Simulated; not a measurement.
Run report: TiAl₂, single-point calculation

The run: single-point calculation of TiAl₂ (P1, 6 atoms in the cell). Method and program: DFT r2SCAN, scalar-relativistic, plane waves, PAW, no spin polarisation.

The structure derives from an entry of the Crystallography Open Database. It belongs to a series of runs on one base structure; here: atom 5 moved 0.06 A. Figures and captions count atoms from 1; the log counts them from 0 in places.

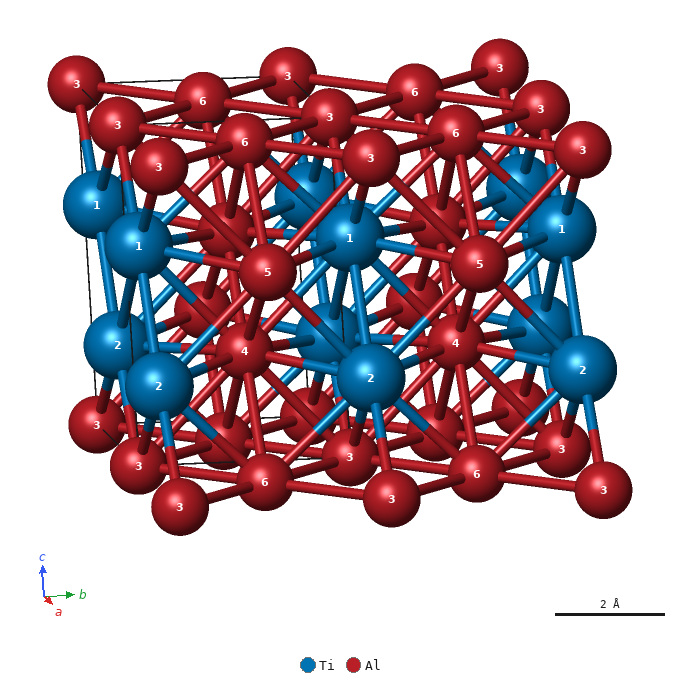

**Figure 1.** The structure (ball-and-stick view of the cell of the calculation, set on other vectors, repeated 2 × 2 × 1, seen slightly off an axis; atoms are numbered from 1 in the order of the input). An atom can appear more than once, as a periodic image.

The input:
```yaml
crystal:
  lattice:
    - [1.9566755062, -6.0339436914, 0.0]
    - [1.9566755062, 6.0339436914, 0.0]
    - [0.0, 0.0, 3.992863481]
  atoms:
    - { symbol: Ti, position: [0.6549744172, 0.3417137787, 0.0017958192] }
    - { symbol: Ti, position: [0.342139301, 0.6545488949, 0.0017958192] }
    - { symbol: Al, position: [-0.0014431409, -0.0018686632, 0.0017958192] }
    - { symbol: Al, position: [0.8259790454, 0.1707091505, 0.5017958192] }
    - { symbol: Al, position: [0.179793518, 0.8367655025, 0.4910209039] }
    - { symbol: Al, position: [0.4985568591, 0.4981313368, 0.5017958192] }
basis:
  ecutwfc: 500
kpoints:
  mp_grid: { grid: [10, 10, 8] }
hamiltonian:
  xc: r2scan
scf:
  occupations: { method: gaussian, width: 0.15 }
output:
  forces: true
  stress: true
  eigenvalues: true
  write_density: true
  write_potential: true
  elf: true
  volumetric_format: npy
```

Launched with:
```bash
dft run input.yaml --threads 2 --pin off --max-ram 5120MiB --backend cpu --events-out ev --progress --plain --runs-dir out
```

The program's output:
```
Engine: dft, x86_64-unknown-linux-gnu
Pseudopotentials: kind: paw
Pseudopotential: Ti, paw, valence charge 12, recommended cutoff 500 eV (meta_gga), Ti.paw
Pseudopotential: Al, paw, valence charge 3, recommended cutoff 500 eV (meta_gga), Al.paw
Functional definition: r2SCAN
  parameter k0 = 0.174
  parameter k1 = 0.065
  parameter a1 = 4.9479
  exchange = r2scan_x(k0 = k0, k1 = k1, a1 = a1)
  correlation = r2scan_c
Crystal: 6 atoms, lattice volume = 94.283 Å³
Basis set: ecut = 500 eV, 2391 PW (Γ), exchange–correlation on 192×192×120 points (64 copies of the dense FFT grid, shifted against one another)
Bands: 24, of which v1, the nominal top of the filled ones, is band 18 counted from 1 (17 counted from 0)
Symmetry: 1 space group operations
Space group: P1 (ITA 1), of the structure as read, at distance tolerance 4.6e-5 Å
k-points: 404 of 800 (time reversal used)
Non-local potential: Ti, projectors of the file, l = 0: 3, l = 1: 2, l = 2: 3, l = 3: 1
Non-local potential: Al, projectors of the file, l = 0: 2, l = 1: 2, l = 2: 1
PAW form: soft (Blöchl's): semilocal exchange-correlation on the pseudo side does not see the compensation charge
PAW frozen core: Ti, regenerated for the run's functional (the file was generated under x = pbe(κ = 0.804, μ = 0.2195149727645171), c = pbe(β = 0.06672455060314922))
PAW frozen core: Al, regenerated for the run's functional (the file was generated under x = pbe(κ = 0.804, μ = 0.2195149727645171), c = pbe(β = 0.06672455060314922))
PAW one-centre angular grid: Ti, 590 points (default); XC on 160 Gauss nodes
PAW one-centre angular grid: Al, 302 points (default); XC on 160 Gauss nodes
Initial density: superposition of atomic densities (neutral atoms: chi_scale 0, normalization atom), corrected by the library's trained network
Initial wavefunctions: pseudopotential atomic-orbital guess
Functional: x = r2scan, c = r2scan; τ floored in thin density (d = 2e-4 eV/Å³)
SCF iter   1: F=—  HF=-7173.142535 eV  |F-HF|=—  |Δ(HF+E_count)|=         —  Δρ=1.07e-2  dr2=1.09e-1  dr2_τ=4.73e-2  ethr=1.77e-3  ⟨swp⟩=6.0  Hψ=48839  notcnv=0
preconditioner: auto → Kerker (q_TF=auto, 2.324 Å⁻¹)  [metal: Δε(μ)=0.001 eV  Ē_g=5.219 eV  σ=0.150 eV  W_gap=0.00  n_scr=26 (ndim 8)  ℏωp=17.1 eV  f_vac=0.000  D(μ)=2.28/eV (n_scr^D=14)]
SCF iter   2: F=—  HF=-7173.221875 eV  |F-HF|=—  |Δ(HF+E_count)|=   7.93e-2  Δρ=3.75e-3  dr2=1.71e-2  dr2_τ=2.41e-3  ethr=3.04e-4  ⟨swp⟩=2.0  Hψ=21484  notcnv=0  defer=332
SCF iter   3: F=—  HF=-7173.221489 eV  |F-HF|=—  |Δ(HF+E_count)|=   3.86e-4  Δρ=2.23e-3  dr2=5.04e-3  dr2_τ=1.18e-4  ethr=4.76e-5  ⟨swp⟩=2.1  Hψ=10807  notcnv=0  defer=332
SCF iter   4: F=—  HF=-7173.221315 eV  |F-HF|=—  |Δ(HF+E_count)|=   1.74e-4  Δρ=3.13e-4  dr2=9.10e-5  dr2_τ=3.88e-6  ethr=1.40e-5  ⟨swp⟩=2.1  Hψ=13333  notcnv=0  defer=332
SCF iter   5: F=—  HF=-7173.221306 eV  |F-HF|=—  |Δ(HF+E_count)|=   8.74e-6  Δρ=2.81e-4  dr2=1.50e-4  dr2_τ=5.16e-6  ethr=2.53e-7  ⟨swp⟩=2.7  Hψ=17358  notcnv=0  defer=332
SCF iter   6: F=—  HF=-7173.221296 eV  |F-HF|=—  |Δ(HF+E_count)|=   1.02e-5  Δρ=1.20e-4  dr2=2.65e-5  dr2_τ=9.27e-7  ethr=2.53e-7  ⟨swp⟩=2.0  Hψ=11496  notcnv=0  defer=332
SCF iter   7: F=—  HF=-7173.221294 eV  |F-HF|=—  |Δ(HF+E_count)|=   2.12e-6  Δρ=2.56e-5  dr2=1.10e-6  dr2_τ=1.03e-8  ethr=7.37e-8  ⟨swp⟩=1.8  Hψ=9844  notcnv=0  defer=332
SCF iter   8: F=-7173.221294 eV  HF=-7173.221294 eV  |F-HF|=2.51e-8  |Δ(HF+E_count)|=   4.79e-8  Δρ=4.90e-6  dr2=3.71e-8  dr2_τ=5.67e-10  ethr=2.78e-10  ⟨swp⟩=9.7  Hψ=58389  notcnv=0
SCF 1 converged in 8 iterations: F = -7173.221294 eV  dr2 = 3.71e-8
  greatest PAW one-centre occupation: 1.001 electrons in one spin orbital (limit 2), on the Ti atom at site 0 (counted from 0), in its partial waves of l = 1
```

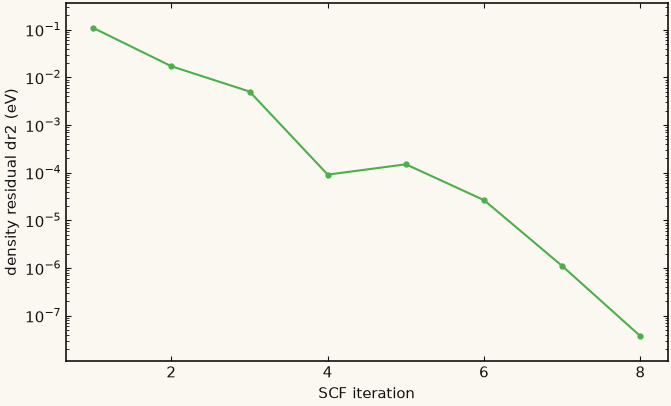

**Figure 2.** Convergence of the self-consistent field: density residual dr2 against the SCF iteration. The residual falls almost steadily, with no more than small rises.

```
SCF converged after 8 iterations
Free energy (F): -7173.221294 eV
Harris-Foulkes:  -7173.221294 eV  (|F-HF|=2.51e-8)
Internal energy: -7173.195387 eV  (E = F + TS)
E sigma→0 (E₀):  -7173.208340 eV
Entropy (-TS):   -0.025907 eV (-4.318 meV/atom)
Fermi energy:    10.475946 eV
--- Per-component energies (eV) ---
  E_band       = -344.554609
  E_kinetic    = 642.905995
  E_local      = -2323.492419  (includes V_loc(G=0)·N_el)
  E_nonlocal   = 55.773862
  E_hartree    = 1013.520814
  E_xc         = -335.353142
  E_vxc        = -393.480547  (∫ρ·V_xc dr)
  E_paw        = -4007.896709  (= ΣΔE_a)
  E_vpaw       = -376.354754  (= ΣTr[D̂ρ^β])
  E_aug_tail   = 0.000182  (compensation charges beyond the density's cutoff)
  E_vtau       = 23.053410  (kinetic-family band-sum trace: ∫τ·v_τ [+ j·A + Jᵃ·Aᵃ] dr)
  E_ewald      = -2217.906622
  E_core_change = -0.747346  (= ΣΔE_core)
  E_smearing   = -0.025907  (= −TS)
  E_closure    = 0.000000  (closes the sum)
  Σ components = -7173.221294   (vs F -7173.221294, Δ=0.00e0)
--- Forces (eV/Å), atoms counted from 1 ---
  atom   1  Ti     0.16868218     0.01345257    -0.19441108
  atom   2  Ti     0.03022344     0.02813015    -0.05701245
  atom   3  Al     0.00534624     0.01979424    -0.03452893
  atom   4  Al     0.08105185     0.01692555    -0.02055282
  atom   5  Al    -0.32858394    -0.10346576     0.32222457
  atom   6  Al     0.04327826     0.02516966    -0.01578152
  max |Σ_I F_I| component: 6.22e-5 eV/Å
--- Stress (GPa, compression-positive) ---
        0.037044      -0.080007      -0.048281
       -0.080007       0.148938      -0.033558
       -0.048281      -0.033558      -0.089327
  P = ⅓ Tr σ = 0.0322 GPa (0.322 kbar)
--- Band table (eV; the first three rows and the last of 404) ---
  k-point 0: bands = ["-48.6153", "-48.5832", "-23.9285", "-23.8929", "-23.8766", "-23.8525", "-23.7476", "-23.7052", "-0.2453", "4.0495", "4.1040", "8.1429", "8.3987", "8.6546", "8.6932", "9.6653", "9.8350", "9.9962", "10.8698", "11.0420", "11.2884", "11.5391", "11.6725", "13.6355"]
  k-point 1: bands = ["-48.6151", "-48.5831", "-23.9316", "-23.8954", "-23.8763", "-23.8523", "-23.7474", "-23.7050", "-0.0877", "4.1267", "4.2500", "6.8316", "8.6302", "8.7443", "8.8094", "9.6724", "9.7369", "10.4370", "10.4962", "10.8870", "11.3472", "11.7365", "12.0534", "13.7891"]
  k-point 2: bands = ["-48.6148", "-48.5828", "-23.9391", "-23.9013", "-23.8753", "-23.8517", "-23.7470", "-23.7046", "0.3755", "4.2875", "4.6736", "5.3140", "8.2553", "8.4186", "8.9739", "9.2666", "10.1027", "10.4080", "10.8275", "10.9262", "11.0840", "11.8600", "13.1614", "13.2117"]
  k-point 403: bands = ["-48.6136", "-48.5833", "-23.9474", "-23.9120", "-23.8567", "-23.8523", "-23.7450", "-23.7218", "2.3277", "3.0332", "3.2892", "5.2141", "8.1473", "8.3163", "8.3540", "9.5130", "10.5553", "11.4262", "11.5630", "11.9441", "12.1306", "12.2302", "12.2399", "12.8973"]
```

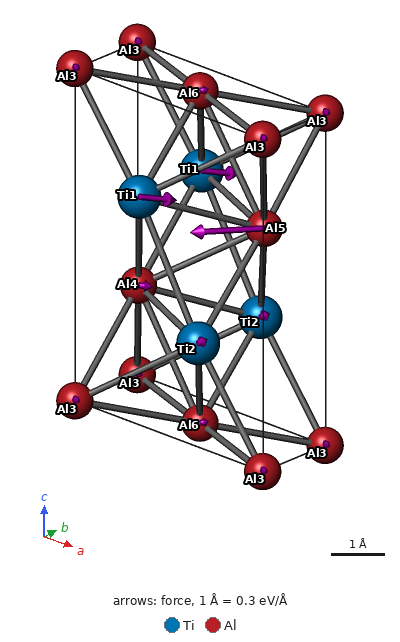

**Figure 3.** Forces on the atoms as pink arrows (ball-and-stick view of the cell of the calculation, set on other vectors, seen slightly off an axis; atoms are numbered from 1 in the order of the input). The largest act on Al5 (0.47 eV/Å); Ti1 (0.26 eV/Å). The geometry is not a stationary point of this energy.

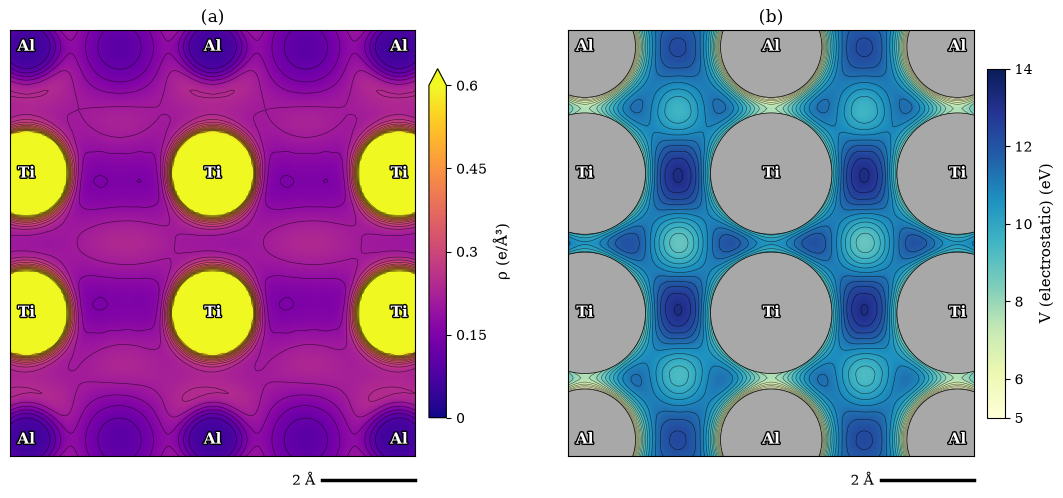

**Figure 4.** (a) valence charge density (pseudo); (b) electrostatic potential (local pseudopotential plus Hartree) felt by an electron on the (101) plane of the conventional cell. Grey discs, where drawn, cover atomic cores. Atoms in the plane: Ti and Al. Ti–Al (2.72 Å): the density is about 0.23 e/Å³ at the midpoint. Ti–Ti (2.99 Å): the density is about 0.2 e/Å³ at the midpoint. Away from the nuclei the density in this plane falls to 0.1 e/Å³ at its lowest. Outside the cores the potential energy rises away from the atoms and is highest about 1.9 Å from the nearest atoms; outside the discs it spans about 8 eV, and its zero is arbitrary. In a PAW calculation such maps are meaningful between the atoms, not at the nuclei.

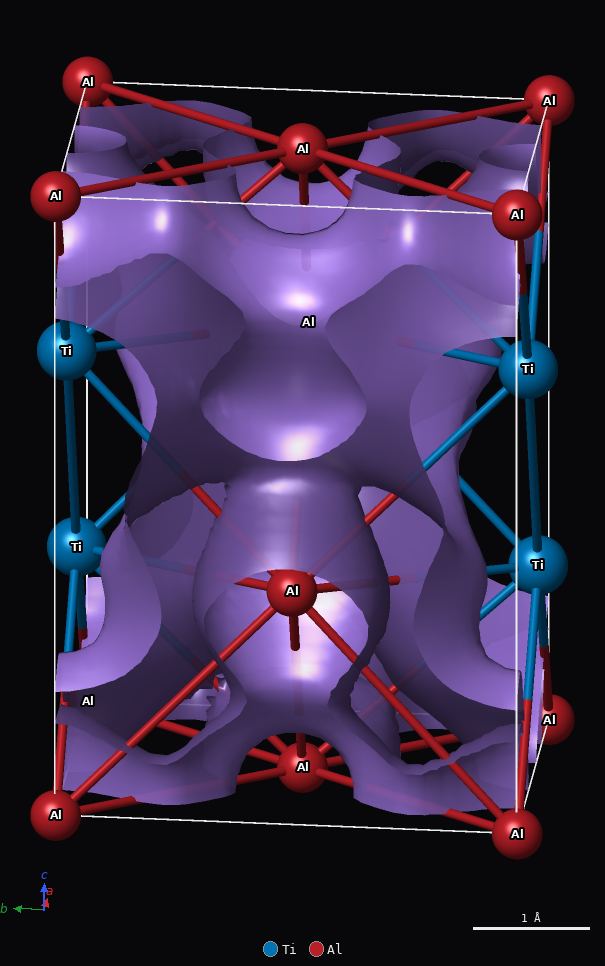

**Figure 5.** Isosurface of the electron localisation function at 0.55 (purple), seen at an oblique angle. Core shells and regions of very low density are left out. Sticks mark near contacts. The outline is the cell set on symmetry axes. Along the contacts the grid gives the following. Al–Al (2.69 Å): the ELF peaks at about 0.70 between the atoms. Ti–Al (2.72 Å): the ELF is about 0.35 at the midpoint (metallic bonding.

Results in brief:

```csv
quantity,value
outcome,converged
space group (tolerance 0.01 Å),P1 (1)
electrons treated,36
free energy,−7173.2213 eV
Fermi energy,10.476 eV
gap on the k-point mesh,none (metallic)
pressure,0.03 GPa
largest force (length of the vector),0.472 eV/Å
hardware,"2 threads of Intel Xeon @ 2.50GHz (Skylake/Cascade Lake), 128 GiB of memory available, shared host"
wall time,1.7 min (CPU time 3.4 min)
peak memory,1.4 GiB
```
